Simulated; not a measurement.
# WSe3: one candidate of a structure search, part 2 of 3

Where does this trial cell of WSe3 go when cell and atoms are let free?

DFT PBE, scalar-relativistic, plane waves, PAW.

### Step 4. Relaxation on the finer mesh

The end of the coarse run is made exact in the group found at a tolerance of 0.06 Å and reduced to its primitive cell.

input.yaml

```yaml
crystal:
  lattice:
    - [2.6729836583, 0.0, 0.0]
    - [0.0, 2.6729836583, 0.0]
    - [0.0, 0.0, 13.0575189513]
  atoms:
    - { symbol: W, position: [0.0, 0.0, 0.0] }
    - { symbol: Se, position: [0.0, 0.0, 0.199281694] }
    - { symbol: Se, position: [0.0, 0.0, 0.5] }
    - { symbol: Se, position: [0.0, 0.0, 0.800718306] }
basis:
  ecutwfc: 420
kpoints:
  mp_grid: { grid: [18, 18, 4] }
hamiltonian:
  xc: pbe
scf:
  occupations: { method: gaussian, width: 0.1 }
output:
  forces: true
  stress: true
  eigenvalues: true
  write_density: true
  write_potential: true
  elf: true
  volumetric_format: npy
relax:
  adjacent_minimum: "off"
  f_tol: 0.01
  max_steps: 80
  cell: { stress_tol: 0.05 }
```

The run is started by

```bash
dft run input.yaml --threads 1 --pin off --max-ram 2048MiB --backend cpu --events-out ev --progress --plain --runs-dir out
```

The program printed:

```text
Warning: RAYON_NUM_THREADS=1 ignored (pool sized by the plan → 1); use --threads N
Engine: dft, x86_64-unknown-linux-gnu
Pseudopotentials: kind: paw
Pseudopotential: W, paw, valence charge 14, recommended cutoff 420 eV (normal), W.paw
Pseudopotential: Se, paw, valence charge 16, recommended cutoff 420 eV (normal), Se.paw
Functional definition: PBE
  parameter kappa = 0.804
  parameter beta = 0.06672455060314922
  exchange = pbe_x(kappa = kappa, mu = beta*pi^2/3)
  correlation = pbe_c(beta = beta)
Crystal: 4 atoms, lattice volume = 93.294 Å³
Basis set: ecut = 420 eV, 1807 PW (Γ), exchange–correlation on 36×36×180 points (8 copies of the dense FFT grid, shifted against one another)
Bands: 38, of which v1, the nominal top of the filled ones, is band 31 counted from 1 (30 counted from 0)
Symmetry: 16 space group operations
Space group: P4/mmm (ITA 123), of the structure as read, at distance tolerance 4.5e-5 Å
k-points: 165 of 1296
Non-local potential: W, projectors of the file, l = 0: 3, l = 1: 2, l = 2: 2, l = 3: 1
Non-local potential: Se, projectors of the file, l = 0: 2, l = 1: 2, l = 2: 3, l = 3: 1
PAW form: soft (Blöchl's): semilocal exchange-correlation on the pseudo side does not see the compensation charge
PAW one-centre angular grid: W, 590 points (default); XC on 64 Gauss nodes
PAW one-centre angular grid: Se, 590 points (default); XC on 64 Gauss nodes
Initial density: superposition of atomic densities (neutral atoms: chi_scale 0, normalization atom), corrected by the library's trained network
Initial wavefunctions: pseudopotential atomic-orbital guess
Functional: x = pbe(κ = 0.804, μ = 0.2195149727645171), c = pbe(β = 0.06672455060314922)
SCF iter   1: F=—  HF=-26790.520556 eV  |F-HF|=—  |Δ(HF+E_count)|=         —  Δρ=3.15e-3  dr2=3.19e-2  ethr=1.77e-3  ⟨swp⟩=6.2  Hψ=24566  notcnv=0
preconditioner: auto → LDOS  [metal: Δε(μ)=0.025 eV  Ē_g=8.723 eV  σ=0.100 eV  W_gap=0.14  n_scr=30 (ndim 8)  ℏωp=18.8 eV  f_vac=0.121  D(μ)=1.83/eV (n_scr^D=6)  β→1.0]
SCF iter   2: F=—  HF=-26790.519913 eV  |F-HF|=—  |Δ(HF+E_count)|=   6.42e-4  Δρ=1.12e-3  dr2=2.29e-3  ethr=5.15e-5  ⟨swp⟩=2.0  Hψ=9240  notcnv=0  defer=141
SCF iter   3: F=—  HF=-26790.519511 eV  |F-HF|=—  |Δ(HF+E_count)|=   4.02e-4  Δρ=3.97e-4  dr2=3.49e-4  ethr=3.69e-6  ⟨swp⟩=2.0  Hψ=10466  notcnv=0  defer=141
SCF iter   4: F=—  HF=-26790.519418 eV  |F-HF|=—  |Δ(HF+E_count)|=   9.29e-5  Δρ=1.14e-4  dr2=2.86e-5  ethr=5.63e-7  ⟨swp⟩=2.1  Hψ=8464  notcnv=0  defer=141
SCF iter   5: F=—  HF=-26790.519292 eV  |F-HF|=—  |Δ(HF+E_count)|=   1.26e-4  Δρ=2.53e-5  dr2=1.54e-6  ethr=4.62e-8  ⟨swp⟩=2.0  Hψ=7465  notcnv=0  defer=141
SCF iter   6: F=—  HF=-26790.519292 eV  |F-HF|=—  |Δ(HF+E_count)|=   6.62e-8  Δρ=7.16e-6  dr2=1.61e-7  ethr=2.49e-9  ⟨swp⟩=2.6  Hψ=9926  notcnv=0  defer=141
SCF iter   7: F=-26790.519292 eV  HF=-26790.519292 eV  |F-HF|=2.42e-9  |Δ(HF+E_count)|=   2.52e-9  Δρ=1.45e-6  dr2=3.18e-9  ethr=1.61e-10  ⟨swp⟩=12.0  Hψ=40208  notcnv=0
SCF 1 converged in 7 iterations: F = -26790.519292 eV  dr2 = 3.18e-9
relax step   1: F+E_penalty+E_count = -26790.51929199 eV  Δ(F+E_penalty+E_count) = +0.000e0 eV  max|allowed force component| = 2.833e-2 eV/Å  Δτ_max = 0.0000 Å  P = +0.881 GPa  Ω = 93.294 Å³  (7 SCF iters, dr2 threshold 1.00e-7 eV, accepted)
Crystal: 4 atoms, lattice volume = 95.253 Å³
Basis set: ecut = 420 eV, 1903 PW (Γ), exchange–correlation on 36×36×180 points (8 copies of the dense FFT grid, shifted against one another)
Initial density: handed on by an earlier stage of this run
Initial wavefunctions: those handed on with the density
iter 1 solved again at ethr=4.95e-4 eV; its pass at ethr=3.10e-3 eV (dr2=3.07e-1 eV) is discarded
SCF iter   1: F=—  HF=-26790.531057 eV  |F-HF|=—  |Δ(HF+E_count)|=         —  Δρ=4.25e-3  dr2=3.04e-1  ethr=4.95e-4  ⟨swp⟩=1.0  Hψ=27625  notcnv=0
preconditioner: auto → LDOS  [metal: Δε(μ)=0.019 eV  Ē_g=8.645 eV  σ=0.100 eV  W_gap=0.11  n_scr=30 (ndim 8)  ℏωp=18.6 eV  f_vac=0.130  D(μ)=2.76/eV (n_scr^D=8)  β→1.0]
SCF iter   2: F=—  HF=-26790.521112 eV  |F-HF|=—  |Δ(HF+E_count)|=   9.94e-3  Δρ=1.04e-3  dr2=1.72e-3  ethr=4.90e-4  ⟨swp⟩=1.9  Hψ=6919  notcnv=0
SCF iter   3: F=—  HF=-26790.521022 eV  |F-HF|=—  |Δ(HF+E_count)|=   9.03e-5  Δρ=7.46e-4  dr2=1.97e-3  ethr=2.78e-6  ⟨swp⟩=2.0  Hψ=11627  notcnv=0
SCF iter   4: F=—  HF=-26790.520603 eV  |F-HF|=—  |Δ(HF+E_count)|=   4.20e-4  Δρ=6.62e-5  dr2=1.16e-5  ethr=2.78e-6  ⟨swp⟩=2.1  Hψ=8362  notcnv=0
SCF iter   5: F=—  HF=-26790.520505 eV  |F-HF|=—  |Δ(HF+E_count)|=   9.74e-5  Δρ=1.37e-5  dr2=1.97e-7  ethr=6.45e-10  ⟨swp⟩=12.6  Hψ=59005  notcnv=0
SCF iter   6: F=-26790.520505 eV  HF=-26790.520505 eV  |F-HF|=9.98e-9  |Δ(HF+E_count)|=   1.96e-8  Δρ=3.02e-6  dr2=8.28e-9  ethr=3.18e-10  ⟨swp⟩=6.8  Hψ=42919  notcnv=0
SCF 2 converged in 6 iterations: F = -26790.520505 eV  dr2 = 8.28e-9
relax step   2: F+E_penalty+E_count = -26790.52050518 eV  Δ(F+E_penalty+E_count) = -1.213e-3 eV  max|allowed force component| = 1.234e-2 eV/Å  Δτ_max = 0.0166 Å  P = -0.652 GPa  Ω = 95.253 Å³  energy of the carried Pulay correction = -2.332e-4 eV  (6 SCF iters, dr2 threshold 4.00e-7 eV, accepted)
Crystal: 4 atoms, lattice volume = 94.672 Å³
Basis set: ecut = 420 eV, 1879 PW (Γ), exchange–correlation on 36×36×180 points (8 copies of the dense FFT grid, shifted against one another)
iter 1 solved again at ethr=3.29e-5 eV; its pass at ethr=3.10e-3 eV (dr2=2.04e-2 eV) is discarded
SCF iter   1: F=—  HF=-26790.524149 eV  |F-HF|=—  |Δ(HF+E_count)|=         —  Δρ=1.15e-3  dr2=2.06e-2  ethr=3.29e-5  ⟨swp⟩=1.2  Hψ=22803  notcnv=0
preconditioner: auto → LDOS  [metal: Δε(μ)=0.008 eV  Ē_g=8.664 eV  σ=0.100 eV  W_gap=0.05  n_scr=30 (ndim 8)  ℏωp=18.7 eV  f_vac=0.129  D(μ)=2.20/eV (n_scr^D=8)  β→1.0]
SCF iter   2: F=—  HF=-26790.523380 eV  |F-HF|=—  |Δ(HF+E_count)|=   7.69e-4  Δρ=2.44e-4  dr2=2.45e-4  ethr=3.29e-5  ⟨swp⟩=1.0  Hψ=6273  notcnv=0
SCF iter   3: F=—  HF=-26790.523261 eV  |F-HF|=—  |Δ(HF+E_count)|=   1.19e-4  Δρ=1.14e-4  dr2=5.22e-5  ethr=3.96e-7  ⟨swp⟩=2.0  Hψ=10941  notcnv=0
SCF iter   4: F=—  HF=-26790.523249 eV  |F-HF|=—  |Δ(HF+E_count)|=   1.21e-5  Δρ=2.23e-5  dr2=1.82e-6  ethr=8.42e-8  ⟨swp⟩=3.0  Hψ=11513  notcnv=0
SCF iter   5: F=-26790.523249 eV  HF=-26790.523249 eV  |F-HF|=5.48e-8  |Δ(HF+E_count)|=   6.76e-8  Δρ=5.72e-6  dr2=8.65e-8  ethr=6.45e-10  ⟨swp⟩=10.2  Hψ=48640  notcnv=0
SCF 3 converged in 5 iterations: F = -26790.523249 eV  dr2 = 8.65e-8
  Residual-converged pass: ⟨swp⟩=1.0  Hψ=6931  notcnv=0  max |occ|·‖R‖ = 7.1e-9 eV (tolerance 1.0e-8 eV)  dr2=8.65e-8  dr2_onsite=6.52e-10  max |Δocc| = 3.4e-11
relax step   3: F+E_penalty+E_count = -26790.52324863 eV  Δ(F+E_penalty+E_count) = -2.743e-3 eV  max|allowed force component| = 5.892e-3 eV/Å  Δτ_max = 0.0013 Å  P = +0.005 GPa  Ω = 94.672 Å³  energy of the carried Pulay correction = -1.647e-4 eV  (5 SCF iters, dr2 threshold 4.00e-7 eV, accepted)
Crystal: 4 atoms, lattice volume = 94.833 Å³
iter 1 solved again at ethr=3.07e-6 eV; its pass at ethr=3.10e-3 eV (dr2=1.90e-3 eV) is discarded
SCF iter   1: F=—  HF=-26790.523500 eV  |F-HF|=—  |Δ(HF+E_count)|=         —  Δρ=3.89e-4  dr2=1.90e-3  ethr=3.07e-6  ⟨swp⟩=2.0  Hψ=24772  notcnv=0
preconditioner: auto → LDOS  [metal: Δε(μ)=0.006 eV  Ē_g=8.672 eV  σ=0.100 eV  W_gap=0.04  n_scr=30 (ndim 8)  ℏωp=18.7 eV  f_vac=0.132  D(μ)=2.24/eV (n_scr^D=8)  β→1.0]
SCF iter   2: F=—  HF=-26790.523452 eV  |F-HF|=—  |Δ(HF+E_count)|=   4.86e-5  Δρ=1.98e-4  dr2=1.73e-4  ethr=3.07e-6  ⟨swp⟩=1.9  Hψ=6898  notcnv=0
SCF iter   3: F=—  HF=-26790.523425 eV  |F-HF|=—  |Δ(HF+E_count)|=   2.68e-5  Δρ=5.61e-5  dr2=1.83e-5  ethr=2.79e-7  ⟨swp⟩=2.0  Hψ=8783  notcnv=0
SCF iter   4: F=—  HF=-26790.523322 eV  |F-HF|=—  |Δ(HF+E_count)|=   1.03e-4  Δρ=9.77e-6  dr2=7.92e-7  ethr=2.94e-8  ⟨swp⟩=2.0  Hψ=8677  notcnv=0
SCF iter   5: F=-26790.523321 eV  HF=-26790.523321 eV  |F-HF|=3.27e-10  |Δ(HF+E_count)|=   3.58e-8  Δρ=1.53e-6  dr2=1.55e-9  ethr=6.80e-11  ⟨swp⟩=7.7  Hψ=41238  notcnv=0
SCF 4 converged in 5 iterations: F = -26790.523321 eV  dr2 = 1.55e-9
relax step   4: F+E_penalty+E_count = -26790.52332149 eV  Δ(F+E_penalty+E_count) = -7.286e-5 eV  max|allowed force component| = 6.295e-3 eV/Å  Δτ_max = 0.0041 Å  P = +0.004 GPa  Ω = 94.833 Å³  energy of the carried Pulay correction = -1.837e-4 eV  (5 SCF iters, dr2 threshold 4.21e-8 eV, accepted)
Crystal: 4 atoms, lattice volume = 95.125 Å³
Basis set: ecut = 420 eV, 1881 PW (Γ), exchange–correlation on 36×36×180 points (8 copies of the dense FFT grid, shifted against one another)
iter 1 solved again at ethr=1.07e-5 eV; its pass at ethr=3.10e-3 eV (dr2=6.65e-3 eV) is discarded
SCF iter   1: F=—  HF=-26790.523688 eV  |F-HF|=—  |Δ(HF+E_count)|=         —  Δρ=7.20e-4  dr2=6.59e-3  ethr=1.07e-5  ⟨swp⟩=2.0  Hψ=24658  notcnv=0
preconditioner: auto → LDOS  [metal: Δε(μ)=0.009 eV  Ē_g=8.673 eV  σ=0.100 eV  W_gap=0.05  n_scr=30 (ndim 8)  ℏωp=18.7 eV  f_vac=0.136  D(μ)=2.25/eV (n_scr^D=8)  β→1.0]
SCF iter   2: F=—  HF=-26790.523526 eV  |F-HF|=—  |Δ(HF+E_count)|=   1.62e-4  Δρ=3.28e-4  dr2=4.69e-4  ethr=1.06e-5  ⟨swp⟩=1.7  Hψ=6730  notcnv=0
SCF iter   3: F=—  HF=-26790.523458 eV  |F-HF|=—  |Δ(HF+E_count)|=   6.83e-5  Δρ=1.24e-4  dr2=8.97e-5  ethr=7.56e-7  ⟨swp⟩=2.0  Hψ=8396  notcnv=0
SCF iter   4: F=—  HF=-26790.523356 eV  |F-HF|=—  |Δ(HF+E_count)|=   1.02e-4  Δρ=2.20e-5  dr2=3.74e-6  ethr=1.45e-7  ⟨swp⟩=2.0  Hψ=7573  notcnv=0
SCF iter   5: F=—  HF=-26790.523355 eV  |F-HF|=—  |Δ(HF+E_count)|=   5.13e-7  Δρ=3.25e-6  dr2=1.35e-8  ethr=6.04e-9  ⟨swp⟩=2.0  Hψ=7595  notcnv=0
SCF iter   6: F=—  HF=-26790.523355 eV  |F-HF|=—  |Δ(HF+E_count)|=   1.01e-8  Δρ=1.07e-6  dr2=7.30e-10  ethr=2.18e-11  ⟨swp⟩=2.2  Hψ=11298  notcnv=0
SCF iter   7: F=—  HF=-26790.523355 eV  |F-HF|=—  |Δ(HF+E_count)|=  6.33e-10  Δρ=2.82e-7  dr2=5.18e-11  ethr=1.00e-12  ⟨swp⟩=7.0  Hψ=32444  notcnv=0
SCF iter   8: F=-26790.523355 eV  HF=-26790.523355 eV  |F-HF|=3.64e-12  |Δ(HF+E_count)|=  4.00e-11  Δρ=5.90e-8  dr2=2.79e-12  ethr=1.00e-12  ⟨swp⟩=6.0  Hψ=28202  notcnv=0
the search or the solves at the SCF's close seem to have found levels that the self-consistency loop had missed (the run counts 1). By its estimate they hold under 1e-12 electrons; where the run keeps them, the occupations were computed again with them
SCF 5 converged in 8 iterations: F = -26790.523355 eV  dr2 = 2.79e-12
relax step   5: F+E_penalty+E_count = -26790.52335526 eV  Δ(F+E_penalty+E_count) = -3.377e-5 eV  max|allowed force component| = 2.554e-3 eV/Å  Δτ_max = 0.0088 Å  P = +0.023 GPa  Ω = 95.125 Å³  energy of the carried Pulay correction = -2.182e-4 eV  (8 SCF iters, accepted)
Initial wavefunctions: pseudopotential atomic-orbital guess (no wavefunctions were taken with the density)
iter 1 solved again at ethr=2.50e-8 eV; its pass at ethr=3.10e-3 eV (dr2=1.55e-5 eV) is discarded
SCF iter   1: F=—  HF=-26790.516255 eV  |F-HF|=—  |Δ(HF+E_count)|=         —  Δρ=5.70e-4  dr2=9.92e-6  ethr=2.50e-8  ⟨swp⟩=3.7  Hψ=41667  notcnv=0
preconditioner: auto → LDOS  [metal: Δε(μ)=0.011 eV  Ē_g=8.671 eV  σ=0.100 eV  W_gap=0.06  n_scr=30 (ndim 8)  ℏωp=18.7 eV  f_vac=0.136  D(μ)=2.23/eV (n_scr^D=8)  β→1.0]
SCF iter   2: F=—  HF=-26790.523571 eV  |F-HF|=—  |Δ(HF+E_count)|=   7.32e-3  Δρ=2.58e-5  dr2=7.80e-6  ethr=1.60e-8  ⟨swp⟩=2.7  Hψ=8549  notcnv=0
SCF iter   3: F=—  HF=-26790.523567 eV  |F-HF|=—  |Δ(HF+E_count)|=   3.47e-6  Δρ=1.83e-5  dr2=2.64e-7  ethr=1.26e-8  ⟨swp⟩=2.0  Hψ=7675  notcnv=0
SCF iter   4: F=—  HF=-26790.523570 eV  |F-HF|=—  |Δ(HF+E_count)|=   2.91e-6  Δρ=5.96e-6  dr2=9.28e-8  ethr=4.26e-10  ⟨swp⟩=2.0  Hψ=10456  notcnv=0
SCF iter   5: F=—  HF=-26790.523570 eV  |F-HF|=—  |Δ(HF+E_count)|=   9.08e-8  Δρ=1.84e-6  dr2=7.74e-9  ethr=1.50e-10  ⟨swp⟩=2.0  Hψ=7718  notcnv=0
SCF iter   6: F=—  HF=-26790.523570 eV  |F-HF|=—  |Δ(HF+E_count)|=   2.49e-8  Δρ=6.47e-7  dr2=5.22e-10  ethr=1.25e-11  ⟨swp⟩=2.0  Hψ=7756  notcnv=0
SCF iter   7: F=-26790.523570 eV  HF=-26790.523570 eV  |F-HF|=1.31e-10  |Δ(HF+E_count)|=   3.17e-9  Δρ=1.27e-7  dr2=1.60e-11  ethr=1.00e-12  ⟨swp⟩=5.0  Hψ=32683  notcnv=0
SCF 6 converged in 7 iterations: F = -26790.523570 eV  dr2 = 1.60e-11
relax step   6: F+E_penalty+E_count = -26790.52357036 eV  Δ(F+E_penalty+E_count) = -2.151e-4 eV  max|allowed force component| = 2.590e-3 eV/Å  Δτ_max = 0.0000 Å  P = +0.023 GPa  Ω = 95.125 Å³  stress off target by 3.66e-2 GPa  SCF on the basis re-selected at this cell (its energy is not comparable with the rows above)  (7 SCF iters)
basis re-selected at this cell: Δ(F+E_penalty+E_count) = -2.151e-4 eV, ΔP = -0.001 GPa vs the last step (what re-selecting the basis moved, of the pressure what is left beyond the Pulay correction that the steps carried, after the strain that the cell walked since its last selection, with what the two solves' SCF thresholds leave and, on support functions, any second-order correction that the steps lacked; it is no measure of the basis error at this ecutwfc). This SCF's stress stands 3.66e-2 GPa from its target on what of the cell is left free (relax.cell.stress_tol is 5.00e-2 GPa) and its largest allowed force component is 2.59e-3 eV/Å (relax.f_tol is 1.00e-2 eV/Å): within both
SCF converged after 7 iterations
Free energy (F): -26790.523570 eV
Harris-Foulkes:  -26790.523570 eV  (|F-HF|=1.31e-10)
Internal energy: -26790.512424 eV  (E = F + TS)
E sigma→0 (E₀):  -26790.517997 eV
Entropy (-TS):   -0.011146 eV (-2.787 meV/atom)
Fermi energy:    10.010273 eV
--- Per-component energies (eV) ---
  E_band       = -1341.593290
  E_kinetic    = 799.805505
  E_local      = -9417.060617  (includes V_loc(G=0)·N_el)
  E_nonlocal   = -1780.353219
  E_hartree    = 4529.357569
  E_xc         = -576.617040
  E_vxc        = -529.481655  (∫ρ·V_xc dr)
  E_paw        = -14299.001475  (= ΣΔE_a)
  E_vpaw       = 526.783324  (= ΣTr[D̂ρ^β])
  E_aug_tail   = -0.001853  (compensation charges beyond the density's cutoff)
  E_ewald      = -6046.641293
  E_smearing   = -0.011146  (= −TS)
  E_closure    = 0.000000  (closes the sum)
  Σ components = -26790.523570   (vs F -26790.523570, Δ=0.00e0)
--- Forces (eV/Å), atoms counted from 1 ---
  atom   1  W     -0.00000000     0.00000000     0.00000000
  atom   2  Se     0.00000000     0.00000000    -0.00258961
  atom   3  Se     0.00000000     0.00000000     0.00000000
  atom   4  Se     0.00000000     0.00000000     0.00258961
  max |Σ_I F_I| component: 5.92e-31 eV/Å
--- Stress (GPa, compression-positive) ---
        0.036595       0.000000       0.000000
        0.000000       0.036595       0.000000
        0.000000       0.000000      -0.005546
  P = ⅓ Tr σ = 0.0225 GPa (0.225 kbar)
--- Band table (eV; the first three rows and the last of 165) ---
  k-point 0: bands = ["-63.8840", "-38.5968", "-38.5968", "-38.5529", "-38.5529", "-38.4298", "-38.4298", "-38.4298", "-38.4298", "-38.4109", "-38.4103", "-38.1930", "-38.1493", "-37.9688", "-37.9688", "-37.9268", "-28.3102", "-27.5390", "-27.5390", "-6.0557", "-5.8813", "-5.1931", "2.9217", "4.8292", "5.3525", "6.4825", "6.6068", "11.6687", "11.6687", "11.9669", "12.8508", "12.8508", "13.5259", "13.5259", "13.8488", "13.8488", "14.7504", "14.8120"]
  k-point 1: bands = ["-63.8840", "-38.5968", "-38.5968", "-38.5529", "-38.5529", "-38.4298", "-38.4298", "-38.4298", "-38.4298", "-38.4109", "-38.4103", "-38.1930", "-38.1493", "-37.9688", "-37.9688", "-37.9268", "-28.3102", "-27.5390", "-27.5390", "-6.0544", "-5.8832", "-5.1924", "2.9107", "4.9054", "5.3141", "6.4315", "6.6068", "11.6686", "11.6686", "12.1809", "12.8515", "12.8515", "13.5237", "13.5237", "13.8504", "13.8504", "14.2589", "14.7504"]
  k-point 2: bands = ["-63.8840", "-38.5968", "-38.5968", "-38.5529", "-38.5529", "-38.4298", "-38.4298", "-38.4298", "-38.4298", "-38.4109", "-38.4103", "-38.1930", "-38.1493", "-37.9688", "-37.9688", "-37.9268", "-28.3102", "-27.5390", "-27.5390", "-6.0530", "-5.8851", "-5.1917", "2.9000", "5.0093", "5.2487", "6.3803", "6.6068", "11.6685", "11.6685", "12.4876", "12.8522", "12.8522", "13.5215", "13.5215", "13.7353", "13.8520", "13.8520", "14.7504"]
  k-point 164: bands = ["-63.7350", "-38.5769", "-38.5769", "-38.5309", "-38.5309", "-38.4408", "-38.4408", "-38.4408", "-38.4408", "-38.3870", "-38.3864", "-38.1733", "-38.1273", "-37.9796", "-37.9796", "-37.9027", "-28.4510", "-28.4510", "-28.0795", "-0.5983", "-0.3463", "0.4034", "4.9088", "4.9088", "5.2146", "5.2146", "5.7650", "5.9018", "5.9018", "7.8996", "9.0866", "9.0866", "9.8563", "11.0618", "13.4354", "13.8980", "14.3807", "15.3153"]
--- Relaxed structure (5 steps of the walk, 5 accepted, 1 SCFs on fresh bases) ---
  F+E_penalty+E_count = -26790.52357036 eV   max|allowed force component| = 2.590e-3 eV/Å   (the final SCF, on the basis selected at the relaxed cell)
  cell:  # Å, volume = 95.1251 Å³
    - [2.6851354911557936, 0.0, 0.0]
    - [0.0, 2.6851354911557936, 0.0]
    - [0.0, 0.0, 13.193585583964305]
  atoms:
    - { symbol: W, position: [-2.6544434267420403e-35, -1.759074510689604e-38, 0.0] }
    - { symbol: Se, position: [-7.476066642580299e-36, 1.7590744975834776e-38, 0.1969228462300266] }
    - { symbol: Se, position: [4.1496567552581e-35, -1.7590744844773514e-38, 0.49999999999999994] }
    - { symbol: Se, position: [-7.476066642580299e-36, 1.7590744975834776e-38, 0.8030771537699734] }
```

It took 90 s on 1 thread of Intel Xeon 6975P-C (Granite Rapids), shared host; peak memory 0.74 GiB.

The steps of the relaxation:

| step | energy from step 1 (eV/cell) | largest force component (eV/Å) | pressure (GPa) | volume (Å³) |
| --- | --- | --- | --- | --- |
| 1 | 0.0000 | 0.0283 | 0.88 | 93.29 |
| 2 | -0.0012 | 0.0123 | -0.65 | 95.25 |
| 3 | -0.0040 | 0.0059 | 0.00 | 94.67 |
| 4 | -0.0040 | 0.0063 | 0.00 | 94.83 |
| 5 | -0.0041 | 0.0026 | 0.02 | 95.13 |
| 6 | -0.0043 | 0.0026 | 0.02 | 95.13 |

Step 1 is the start. Step 6 repeats the geometry before it on a plane-wave basis chosen anew for that cell, so its energy need not be comparable with the rows above.

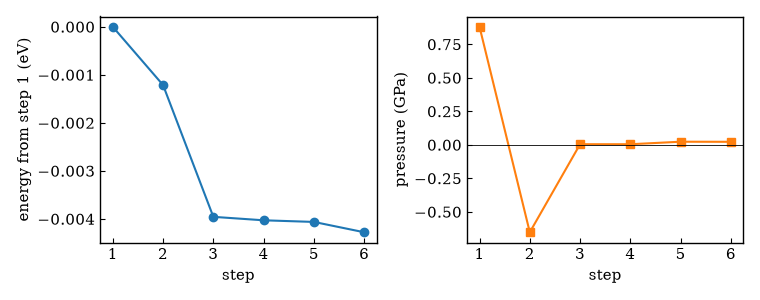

Energy and pressure along the relaxation.

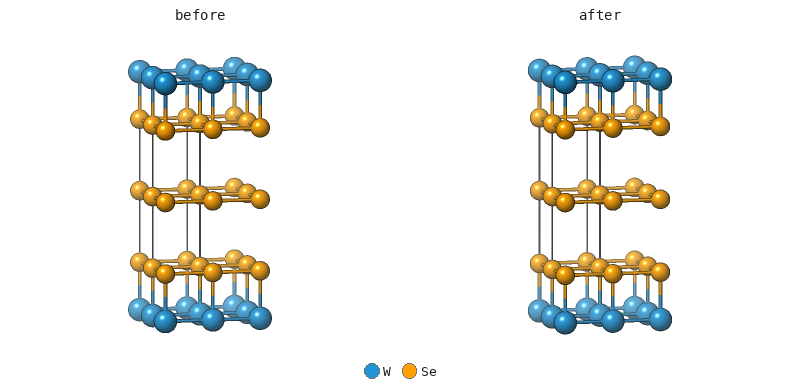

The structure before (left) and after (right) the relaxation, drawn at the same scale.

|  | before | after | change |
| --- | --- | --- | --- |
| a (Å) | 2.673 | 2.685 | +0.5 % |
| b (Å) | 2.673 | 2.685 | +0.5 % |
| c (Å) | 13.058 | 13.194 | +1.0 % |
| volume (Å³/atom) | 23.32 | 23.78 | +2.0 % |
| shortest distance (Å) | 2.602 | 2.598 | -0.2 % |
| space group (0.01 Å) | P4/mmm | P4/mmm | same |

Forces and stress were held to the start's 16 operations: a distortion of lower symmetry was not tested.

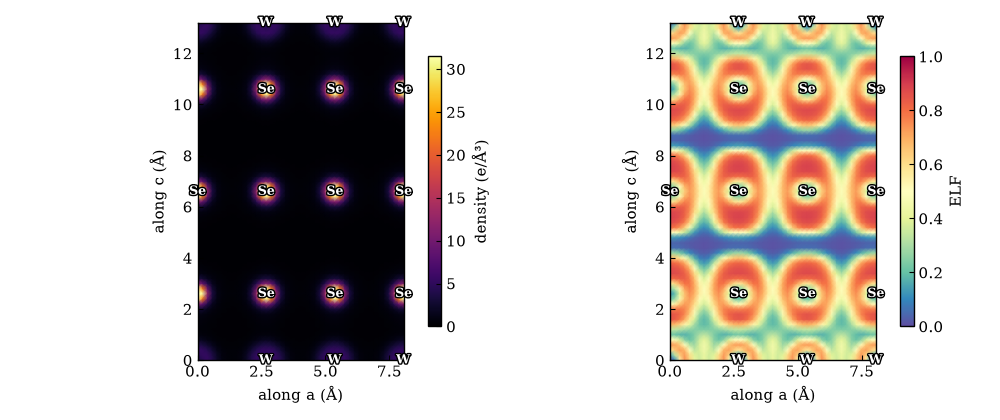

Density (left) and ELF (right) in a lattice plane of the grid's cell (edges 2.69 and 13.19 Å, at 0.000 of the third edge), which holds W and Se. Only atoms in the plane are labelled; the density scale stops at 31.47 e/Å³. Both are smooth fields of the valence electrons: close to the nuclei they are not physical.

The highest ELF values outside the cores: 0.89 beside Se, off the lines to its neighbours, 1.0 Å from Se; 0.85 in the shell around Se, 0.8 Å from Se; 0.53 between the atoms, 1.9 Å from W.

[end of part 2 of 3]
